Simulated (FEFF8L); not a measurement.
# MgF₂: extended fine structure at the Mg K edge

Sellaite (MgF₂) in the tetragonal space group P4₂/mnm, a = 4.625 Å and c = 3.052 Å. The EXAFS of the Mg atoms was computed with FEFF from the structure: scattering paths within 4.5 Å, amplitude factor 1. Left: the oscillations, weighted by k². Right: the size of their Fourier transform over k from 3 to 11.5 1/Å. Ticks at the foot mark the neighbours' distances.

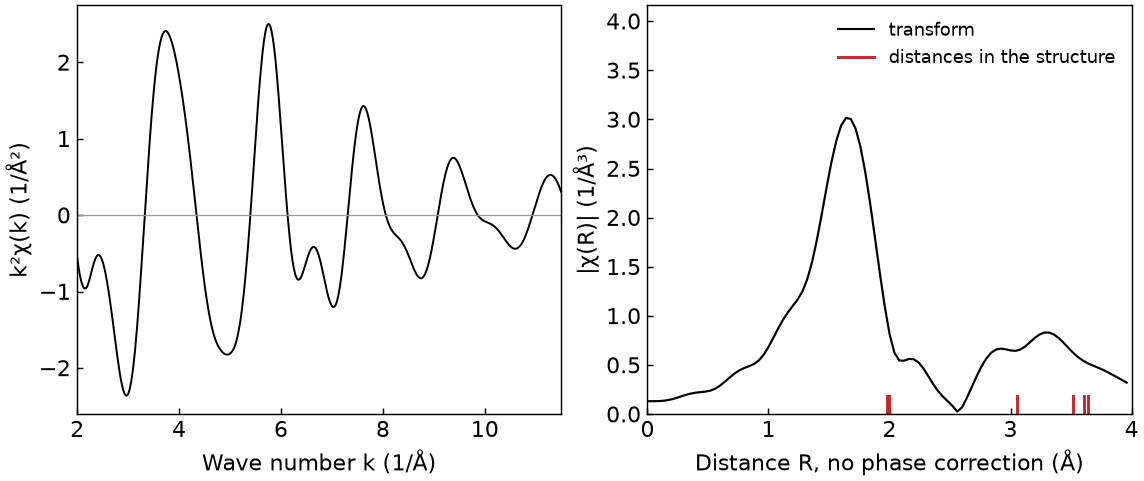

The transform's highest peak stands at 1.66 Å, 0.34 Å short of the nearest shell (two F at 1.98 Å and four F at 2.00 Å): without a phase correction peaks appear at too small a distance. Farther out follow two Mg at 3.05 Å, four F at 3.52 Å and eight Mg at 3.61 Å. The curves are for 150 K; the thermal damping follows a Debye model with 670 K, an assumed value. One Debye temperature serves for all pairs, so stiff bonds are damped too much and soft ones too little.

Measured cost: 37 s on 1 thread of Arm Neoverse N1, shared host (FEFF8L, EXAFS paths, MgF2, core hole full).
